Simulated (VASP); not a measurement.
# A VASP study of Cu2O (Cuprite) (r2SCAN): structure first, properties next, part 4 of 5

What structure and properties does r2SCAN give Cu2O (Cuprite), and how near are they to the measured ones? Left out of this account: 1 further run (core levels: core levels are not valid at this level). The start is a cell from a database of measured crystal structures.

VASP 6.6.1, plane waves and PAW; the level of theory is named at each step.

So far, gap on the k-mesh (eV): step 2 (full relaxation (r2SCAN)) 0.765; step 5 (density of states (r2SCAN)) 0.765. The relaxed cell has a = 4.260 Å (conventional setting).

The database entry behind the starting cell differs from later determinations by our own check (0.1 to 0.3 % short, probably kX units), so it need not match the best structure at ambient conditions.

## 7. Independent-particle dielectric function (r2SCAN)

Level of this step: r2SCAN; plane waves and PAW (Cu, O) (VASP).

LOPTICS sums transitions from filled to empty bands. The mesh is finer than in the run before. NBANDS is raised for it.

File INCAR:

```
SYSTEM = Cu2O
PREC = Accurate
ENCUT = 520
EDIFF = 1E-06
NELM = 100
ISMEAR = 0
SIGMA = 0.05
LREAL = .FALSE.
ALGO = Normal
METAGGA = R2SCAN
LASPH = .TRUE.
NBANDS = 76
LORBIT = 11
LWAVE = .FALSE.
LCHARG = .FALSE.
KPAR = 4
LOPTICS = .TRUE.
NEDOS = 1500
CSHIFT = 0.1
```

File POSCAR:

```
Cu2O
1.0
    4.2600000000      0.0000000000      0.0000000000
    0.0000000000      4.2600000000      0.0000000000
    0.0000000000      0.0000000000      4.2600000000
Cu O
4 2
Direct
    0.2500000000      0.2500000000      0.2500000000
    0.2500000000      0.7500000000      0.7500000000
    0.7500000000      0.7500000000      0.2500000000
    0.7500000000      0.2500000000      0.7500000000
    0.0000000000      0.0000000000      0.0000000000
    0.5000000000      0.5000000000      0.5000000000
```

File KPOINTS:

```
Automatic mesh
0
Gamma
8 8 8
0 0 0
```

The projector-augmented-wave data sets are Cu and O (PBE family, release 64).

Run with:

```
mpirun -np 4 vasp_std
```

The program printed:

```text
[... set-up lines as in an earlier step ...]
 entering main loop
       N       E                     dE             d eps       ncg     rms          rms(c)
DAV:   1     0.535693797607E+03    0.53569E+03   -0.18721E+04  6744   0.118E+03
DAV:   2     0.459486662453E+02   -0.48975E+03   -0.41784E+03  5320   0.293E+02
DAV:   3    -0.694394932442E+02   -0.11539E+03   -0.10230E+03  5680   0.123E+02
DAV:   4    -0.757135717328E+02   -0.62741E+01   -0.61941E+01  6212   0.351E+01
DAV:   5    -0.758084079730E+02   -0.94836E-01   -0.94789E-01  6300   0.470E+00    0.184E+01
DAV:   6    -0.626176022997E+02    0.13191E+02   -0.21413E+01  7480   0.774E+01    0.141E+01
DAV:   7    -0.580695911225E+02    0.45480E+01   -0.65842E+00  7276   0.441E+01    0.274E+00
DAV:   8    -0.582043709686E+02   -0.13478E+00   -0.46861E-01  8072   0.590E+00    0.152E+00
DAV:   9    -0.582222037846E+02   -0.17833E-01   -0.70600E-02  7164   0.177E+00    0.763E-01
DAV:  10    -0.582100265426E+02    0.12177E-01   -0.34407E-02  6772   0.201E+00    0.269E-01
DAV:  11    -0.582094885046E+02    0.53804E-03   -0.27977E-03  7864   0.873E-01    0.120E-01
DAV:  12    -0.582093275492E+02    0.16096E-03   -0.66922E-04  7340   0.172E-01    0.627E-02
DAV:  13    -0.582092630919E+02    0.64457E-04   -0.13788E-04  7804   0.132E-01    0.168E-02
DAV:  14    -0.582092567275E+02    0.63645E-05   -0.32181E-05  7580   0.329E-02    0.293E-03
DAV:  15    -0.582092555480E+02    0.11795E-05   -0.13922E-06  5652   0.596E-03    0.160E-03
DAV:  16    -0.582092553905E+02    0.15750E-06   -0.11464E-07  3060   0.463E-03
   1 F= -.58209255E+02 E0= -.58209255E+02  d E =-.276886E-13
 optical routines
 imaginary and real dielectric function
 direction            1
 direction            2
 direction            3
```

It took 1.8 min on 4 MPI ranks of AMD EPYC 9R45, shared host; peak memory 1.6 GiB.

OUTCAR, selected parts (step 7):

```text
   k-points           NKPTS =     35   k-points in BZ     NKDIM =     35   number of bands    NBANDS=     76

   NELECT =      56.0000    total number of electrons

 E-fermi :   4.8306

 k-point     1 :       0.0000    0.0000    0.0000
  band No.  band energies     occupation
    ...
     24       2.9422      2.00000
     25       2.9422      2.00000
     26       4.5933      2.00000
     27       4.5933      2.00000
     28       4.5933      2.00000
     29       5.3584      0.00000
     30       6.1039      0.00000
     31       6.1039      0.00000
     32      13.0567      0.00000
     33      13.0567      0.00000
    ...

  Total       -0.0361818     -0.0361818     -0.0361818     -0.0000000      0.0000000     -0.0000000
  in kB       -0.7498461     -0.7498461     -0.7498461     -0.0000000      0.0000000     -0.0000000
  external PRESSURE =      -0.7498461 kB  Pullay stress =       0.0000000 kB

 POSITION                                       TOTAL-FORCE (eV/Angst)
 -----------------------------------------------------------------------------------
      1.06500      1.06500      1.06500         0.000000      0.000000     -0.000000
      1.06500      3.19500      3.19500        -0.000000      0.000000      0.000000
      3.19500      3.19500      1.06500         0.000000     -0.000000      0.000000
      3.19500      1.06500      3.19500        -0.000000      0.000000      0.000000
      0.00000      0.00000      0.00000         0.000000     -0.000000      0.000000
      2.13000      2.13000      2.13000         0.000000     -0.000000      0.000000
 -----------------------------------------------------------------------------------
    total drift:                               -0.000000      0.000000      0.000000

  FREE ENERGIE OF THE ION-ELECTRON SYSTEM (eV)
  ---------------------------------------------------
  free  energy   TOTEN  =       -58.2092553905 eV

  energy  without entropy=      -58.2092553905  energy(sigma->0) =      -58.20925539

 plasma frequency squared (from intraband transitions) (eV^2)
  --------------------------------------------------------------------------------------
       0.000       0.000       0.000
       0.000       0.000       0.000
       0.000       0.000       0.000

[... 9 parts as in an earlier step ...]

[... 7 further parts left out ...]
```

With so small a gap the low-energy part of the spectrum hangs on the few k-points near the gap and is not converged. These are independent-particle spectra without excitons or local fields, and fine structure depends on the mesh and on CSHIFT.

This step gave:

| Quantity | Value |
| --- | --- |
| SCF cycles | 16 |
| bands | 76 |
| irreducible k-points | 35 |
| Fermi energy | 4.831 eV |
| pressure | -0.07498 GPa |
| gap on the k-mesh | 0.7651 eV |
| least direct gap on the k-mesh | 0.7651 eV |

The imaginary dielectric function, xx has structure finer than the step of the table below, so its rows give means over 2 eV, whole bins alone (the curve runs from 0 to 25.0 eV). Peaks (eV: height): 3.4: 12.5, 3.9: 11.5.

Imaginary dielectric function, xx against photon energy; means over each step:

| photon energy (eV) | imaginary dielectric function, xx |
| --- | --- |
| 2 | 3.08 |
| 4 | 9.54 |
| 6 | 3.50 |
| 8 | 2.81 |
| 10 | 1.97 |
| 12 | 1.66 |
| 14 | 1.18 |
| 16 | 1.04 |
| 18 | 0.982 |
| 20 | 0.830 |
| 22 | 0.618 |

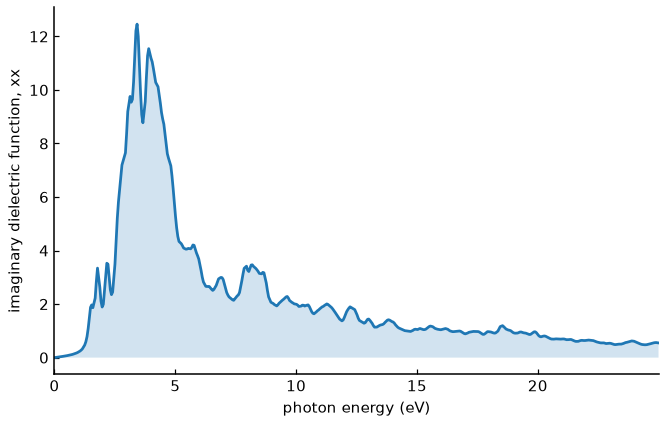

Imaginary dielectric function, xx, plotted against photon energy.

Table of real dielectric function, xx by photon energy:

| photon energy (eV) | real dielectric function, xx |
| --- | --- |
| 0 | 8.13 |
| 1 | 8.93 |
| 2 | 9.75 |
| 3 | 11.0 |
| 4 | 2.91 |
| 5 | -1.96 |
| 6 | -0.634 |
| 7 | 0.286 |
| 8 | 0.925 |
| 9 | 0.00464 |
| 10 | 0.320 |
| 11 | 0.595 |
| 12 | 0.651 |
| 13 | 0.287 |
| 14 | 0.301 |
| 15 | 0.573 |
| 16 | 0.537 |
| 17 | 0.562 |
| 18 | 0.628 |
| 19 | 0.442 |
| 20 | 0.342 |
| 21 | 0.472 |
| 22 | 0.531 |
| 23 | 0.546 |
| 24 | 0.564 |

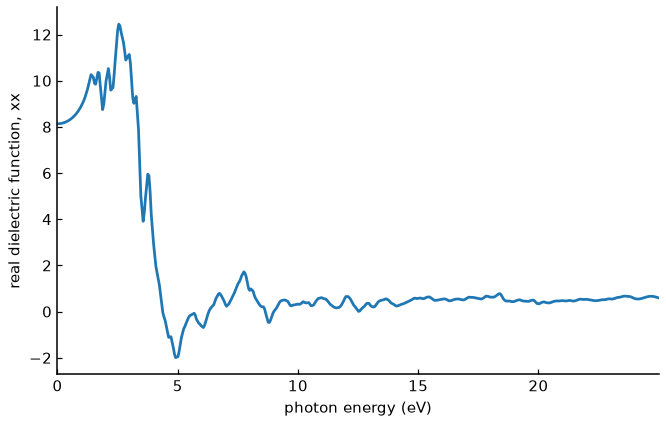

Real dielectric function, xx against photon energy.

The mean of ε2 over directions passes 5 % of its top at 1.35 eV, against a least direct gap of 0.77 eV on this mesh, so the first direct transitions are weak, forbidden or few.

## 8. Starting orbitals for the hybrid

A hybrid converges badly from random orbitals, so a cheap semilocal run writes a WAVECAR on the same mesh first.

File INCAR:

```
SYSTEM = Cu2O
PREC = Accurate
ENCUT = 520
EDIFF = 1E-05
NELM = 100
ISMEAR = 0
SIGMA = 0.05
LREAL = .FALSE.
ALGO = Normal
METAGGA = R2SCAN
LASPH = .TRUE.
NBANDS = 34
LORBIT = 11
LWAVE = .TRUE.
LCHARG = .FALSE.
KPAR = 2
NCORE = 2
```

POSCAR is that of step 7.

File KPOINTS:

```
Automatic mesh
0
Gamma
3 3 3
0 0 0
```

Run with:

```
mpirun -np 4 vasp_std
```

The program printed:

```text
[banner, memory and clock lines left out]
running    4 mpi-ranks, on    1 nodes
 distrk:  each k-point on    2 cores,    2 groups
 distr:  one band on    2 cores,    1 groups

 POSCAR found type information on POSCAR CuO
 POSCAR found :  2 types and       6 ions
 [... a notice as in an earlier step ...]

 LDA part: xc-table for (None), standard interpolation
 POSCAR, INCAR and KPOINTS ok, starting setup
 FFT: planning ... GRIDC
 FFT: planning ... GRID_SOFT
 FFT: planning ... GRID
 WAVECAR not read
 entering main loop
       N       E                     dE             d eps       ncg     rms          rms(c)
DAV:   1     0.504916670696E+03    0.50492E+03   -0.26036E+04   272   0.265E+03
DAV:   2     0.190588910394E+02   -0.48586E+03   -0.47103E+03   272   0.486E+02
DAV:   3    -0.697137210270E+02   -0.88773E+02   -0.85305E+02   384   0.231E+02
DAV:   4    -0.756984971710E+02   -0.59848E+01   -0.59029E+01   412   0.654E+01
DAV:   5    -0.757609030828E+02   -0.62406E-01   -0.62268E-01   366   0.863E+00    0.183E+01
DAV:   6    -0.622464620714E+02    0.13514E+02   -0.76918E+01   332   0.172E+02    0.137E+01
DAV:   7    -0.579781382076E+02    0.42683E+01   -0.17181E+01   344   0.960E+01    0.345E+00
DAV:   8    -0.581827723852E+02   -0.20463E+00   -0.16674E+00   374   0.132E+01    0.159E+00
DAV:   9    -0.582308698176E+02   -0.48097E-01   -0.46539E-01   336   0.887E+00    0.165E+00
DAV:  10    -0.581782126386E+02    0.52657E-01   -0.27566E-01   332   0.103E+01    0.347E-01
DAV:  11    -0.581790494267E+02   -0.83679E-03   -0.11671E-02   382   0.132E+00    0.229E-01
DAV:  12    -0.581780270706E+02    0.10224E-02   -0.40234E-03   382   0.115E+00    0.416E-02
DAV:  13    -0.581780792348E+02   -0.52164E-04   -0.47367E-04   406   0.290E-01    0.288E-02
DAV:  14    -0.581780640518E+02    0.15183E-04   -0.46314E-05   292   0.153E-01    0.532E-03
DAV:  15    -0.581780636392E+02    0.41258E-06   -0.15055E-05   210   0.294E-02
   1 F= -.58178064E+02 E0= -.58178064E+02  d E =-.345097E-13
 writing wavefunctions
```

Run time: 11 s. Hardware: 4 MPI ranks; peak memory 0.59 GiB; 40 s of CPU time.

OUTCAR, selected parts (step 8):

```text
   k-points           NKPTS =      4   k-points in BZ     NKDIM =      4   number of bands    NBANDS=     34

   NELECT =      56.0000    total number of electrons

 E-fermi :   4.8564

 k-point     1 :       0.0000    0.0000    0.0000
  band No.  band energies     occupation
    ...
     24       2.9487      2.00000
     25       2.9487      2.00000
     26       4.6052      2.00000
     27       4.6052      2.00000
     28       4.6053      2.00000
     29       5.3712      0.00000
     30       6.1062      0.00000
     31       6.1062      0.00000
     32      13.0639      0.00000
     33      13.0639      0.00000
    ...

  Total        0.1657618      0.1657618      0.1657618     -0.0000000     -0.0000000     -0.0000000
  in kB        3.4353118      3.4353118      3.4353118     -0.0000000     -0.0000000     -0.0000000
  external PRESSURE =       3.4353118 kB  Pullay stress =       0.0000000 kB

 POSITION                                       TOTAL-FORCE (eV/Angst)
 -----------------------------------------------------------------------------------
      1.06500      1.06500      1.06500        -0.000000      0.000000      0.000000
      1.06500      3.19500      3.19500        -0.000000      0.000000     -0.000000
      3.19500      3.19500      1.06500         0.000000     -0.000000      0.000000
      3.19500      1.06500      3.19500        -0.000000     -0.000000     -0.000000
      0.00000      0.00000      0.00000        -0.000000      0.000000      0.000000
      2.13000      2.13000      2.13000        -0.000000      0.000000      0.000000
 -----------------------------------------------------------------------------------
    total drift:                               -0.000000      0.000000      0.000000

  FREE ENERGIE OF THE ION-ELECTRON SYSTEM (eV)
  ---------------------------------------------------
  free  energy   TOTEN  =       -58.1780636392 eV

  energy  without entropy=      -58.1780636392  energy(sigma->0) =      -58.17806364

[... 7 parts as in an earlier step ...]

[... 7 further parts left out ...]
```

Numbers from this step:

- SCF cycles: 15
- bands: 34
- irreducible k-points: 4
- free energy (TOTEN): -58.1781 eV
- Fermi energy: 4.856 eV
- pressure: 0.3435 GPa
- gap on the k-mesh: 0.7659 eV
- least direct gap on the k-mesh: 0.7659 eV

The run ends at a pressure of 0.34 GPa.

## 9. Band structure (HSE06)

This step: HSE06; plane waves and PAW (Cu, O) (VASP 6.6.1).

HSE06 mixes in a quarter of exact exchange at short range, at far higher cost; in semiconductors this cures much of the gap error, while metals seldom gain.

File INCAR:

```
SYSTEM = Cu2O
PREC = Accurate
ENCUT = 520
EDIFF = 1E-06
NELM = 100
ISMEAR = 0
SIGMA = 0.05
LREAL = .FALSE.
ALGO = Normal
LHFCALC = .TRUE.
AEXX = 0.25
GGA = PE
HFSCREEN = 0.2
LASPH = .TRUE.
NBANDS = 34
PRECFOCK = Fast
LORBIT = 11
LWAVE = .FALSE.
LCHARG = .FALSE.
KPAR = 2
```

POSCAR is that of step 8.

KPOINTS is that of step 8.

File KPOINTS_OPT:

```
Line mode
6
Line-mode
Reciprocal
  0.00000000   0.00000000   0.00000000 GAMMA
  0.00000000   0.50000000   0.00000000 X

  0.00000000   0.50000000   0.00000000 X
  0.50000000   0.50000000   0.00000000 M

  0.50000000   0.50000000   0.00000000 M
  0.00000000   0.00000000   0.00000000 GAMMA

  0.00000000   0.00000000   0.00000000 GAMMA
  0.50000000   0.50000000   0.50000000 R

  0.50000000   0.50000000   0.50000000 R
  0.00000000   0.50000000   0.00000000 X

  0.50000000   0.50000000   0.00000000 M
  0.50000000   0.50000000   0.50000000 R
```

The run starts from files that an earlier step left in the folder.

Run with:

```
mpirun -np 4 vasp_std
```

The program printed:

```text
[banner, memory and clock lines left out]
running    4 mpi-ranks, on    1 nodes
 distrk:  each k-point on    2 cores,    2 groups
 distr:  one band on    1 cores,    2 groups

 POSCAR found type information on POSCAR CuO
 POSCAR found :  2 types and       6 ions
 LDA part: xc-table for (Slater+PW92), standard interpolation
 found WAVECAR, reading the header
 POSCAR, INCAR and KPOINTS ok, starting setup
 FFT: planning ... GRIDC
 FFT: planning ... GRID_SOFT
 FFT: planning ... GRID
 reading WAVECAR
 the WAVECAR file was read successfully
 initial charge from wavefunction
 entering main loop
       N       E                     dE             d eps       ncg     rms          rms(c)
DAV:   1    -0.317439979456E+02   -0.31744E+02   -0.88003E-01   454   0.252E+01    0.199E+00
DAV:   2    -0.316880233226E+02    0.55975E-01   -0.69056E-01   332   0.177E+01    0.366E-01
DAV:   3    -0.316996496295E+02   -0.11626E-01   -0.24995E-02   438   0.199E+00    0.287E-01
DAV:   4    -0.316976316619E+02    0.20180E-02   -0.11929E-02   278   0.247E+00    0.137E-01
DAV:   5    -0.316976022019E+02    0.29460E-04   -0.79633E-04   404   0.434E-01    0.815E-02
DAV:   6    -0.316975141598E+02    0.88042E-04   -0.23084E-04   368   0.298E-01    0.413E-02
DAV:   7    -0.316974887999E+02    0.25360E-04   -0.53515E-05   364   0.135E-01    0.239E-02
DAV:   8    -0.316974792899E+02    0.95099E-05   -0.84133E-06   298   0.548E-02    0.154E-02
DAV:   9    -0.316974754141E+02    0.38758E-05   -0.25631E-06   180   0.204E-02    0.945E-03
DAV:  10    -0.316974738415E+02    0.15726E-05   -0.10662E-06   156   0.108E-02    0.578E-03
DAV:  11    -0.316974732173E+02    0.62420E-06   -0.40737E-07   148   0.757E-03
   1 F= -.31697473E+02 E0= -.31697473E+02  d E =-.252884E-16
 Start KPOINTS_OPT (optional k-point list driver)
k-point batch [1-4\36]
       N       E                     dE             ncg
DAV:   1     0.240652091384E+04    0.79544E+03      272
DAV:   2     0.204845106944E+03   -0.22017E+04      272
DAV:   3    -0.178989820426E+03   -0.38383E+03      374
DAV:   4    -0.215649635695E+03   -0.36660E+02      402
DAV:   5    -0.216765886380E+03   -0.11163E+01      406
DAV:   6    -0.216780457597E+03   -0.14571E-01      424
DAV:   7    -0.216780721697E+03   -0.26410E-03      416
DAV:   8    -0.216780728822E+03   -0.71251E-05      264
DAV:   9    -0.216780729198E+03   -0.37688E-06      248
[...]
k-point batch [33-36\36]
       N       E                     dE             ncg
DAV:   1     0.230948879584E+04   -0.55278E+04      272
DAV:   2     0.123139830857E+03   -0.21863E+04      276
DAV:   3    -0.193423047050E+03   -0.31656E+03      362
DAV:   4    -0.224197155301E+03   -0.30774E+02      412
DAV:   5    -0.225117381013E+03   -0.92023E+00      366
DAV:   6    -0.225127940285E+03   -0.10559E-01      366
DAV:   7    -0.225128095236E+03   -0.15495E-03      374
DAV:   8    -0.225128098404E+03   -0.31676E-05      270
DAV:   9    -0.225128098530E+03   -0.12622E-06      214
```

Wall time 8.6 min (4 MPI ranks); peak memory 1.1 GiB; 34 min of CPU time.

From OUTCAR (step 9):

```text
   k-points           NKPTS =      4   k-points in BZ     NKDIM =     27   number of bands    NBANDS=     34

   NELECT =      56.0000    total number of electrons

  exchange ACFDT corr.  =         0.00000000  see jH, gK, PRB 81, 115126

 E-fermi :   4.0398

 k-point     1 :       0.0000    0.0000    0.0000
  band No.  band energies     occupation
    ...
     24       1.4905      2.00000
     25       1.4905      2.00000
     26       3.7550      2.00000
     27       3.7550      2.00000
     28       3.7550      2.00000
     29       5.8082      0.00000
     30       6.2918      0.00000
     31       6.2918      0.00000
     32      13.8788      0.00000
     33      13.8788      0.00000
    ...

 POSITION                                       TOTAL-FORCE (eV/Angst)
 -----------------------------------------------------------------------------------
      1.06500      1.06500      1.06500        -0.000000     -0.000000      0.000000
      1.06500      3.19500      3.19500        -0.000000      0.000000      0.000000
      3.19500      3.19500      1.06500        -0.000000      0.000000     -0.000000
      3.19500      1.06500      3.19500         0.000000     -0.000000     -0.000000
      0.00000      0.00000      0.00000         0.000000     -0.000000     -0.000000
      2.13000      2.13000      2.13000        -0.000000      0.000000     -0.000000
 -----------------------------------------------------------------------------------
    total drift:                                0.000055      0.000010      0.000027

  FREE ENERGIE OF THE ION-ELECTRON SYSTEM (eV)
  ---------------------------------------------------
  free  energy   TOTEN  =       -31.6974732173 eV

  energy  without entropy=      -31.6974732173  energy(sigma->0) =      -31.69747322

[... 8 parts as in an earlier step ...]

[... 6 further parts left out ...]
```

The k-mesh is coarse for exact exchange; levels may shift by about 0.1 eV on a finer one.

This step gave:

- SCF cycles: 11
- free energy (TOTEN): -31.70 eV
- Fermi energy: 4.040 eV
- least gap on mesh and path: 2.053 eV
- least direct gap on mesh and path: 2.053 eV

The electronic bands at the labelled points (eV, zero at the valence-band top; v1 is the highest filled band, c1 the lowest empty one):

| point | v4 | v3 | v2 | v1 | c1 | c2 | c3 | c4 |
| --- | --- | --- | --- | --- | --- | --- | --- | --- |
| Γ | -2.26 | 0.00 | 0.00 | 0.00 | 2.05 | 2.54 | 2.54 | 10.12 |
| X | -1.72 | -1.72 | -0.32 | -0.32 | 3.86 | 3.86 | 5.68 | 5.68 |
| M | -1.75 | -1.75 | -0.69 | -0.69 | 3.40 | 3.40 | 5.54 | 5.54 |
| Γ | -2.26 | 0.00 | 0.00 | 0.00 | 2.05 | 2.54 | 2.54 | 10.12 |
| R | -0.90 | -0.76 | -0.76 | -0.76 | 3.86 | 3.86 | 3.86 | 6.83 |
| X | -1.72 | -1.72 | -0.32 | -0.32 | 3.86 | 3.86 | 5.68 | 5.68 |
| jump to M | -1.75 | -1.75 | -0.69 | -0.69 | 3.40 | 3.40 | 5.54 | 5.54 |
| R | -0.90 | -0.76 | -0.76 | -0.76 | 3.86 | 3.86 | 3.86 | 6.83 |

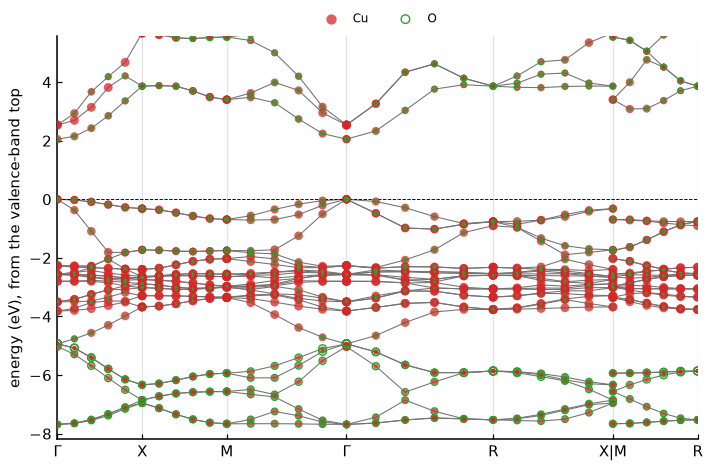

Electronic bands along the path; dots are coloured as in the legend, and their area grows with the weight.

The gap moves by +1.29 eV against r2SCAN, which ran on another mesh.

(Continued in part 5 of 5.)

[Lines on the potential files, build, host, timing and source positions are cut from VASP's logs without a mark.]

[Logs are printed without paths, hosts, clocks, repeated set-up lines and the standing remarks that a program may print on its own settings, such as how far it seeks lower states.]

[Hosts, paths, dates, database ids (printed as entryN), source tags and the programs' standing remarks are cut or masked in the printed files.]

[A measured line is paired with the nearest computed mode of its activity, which favours agreement.]

[In band tables of VASP the shares of atoms and orbitals are scaled to a sum of 1 inside the atoms' spheres.]
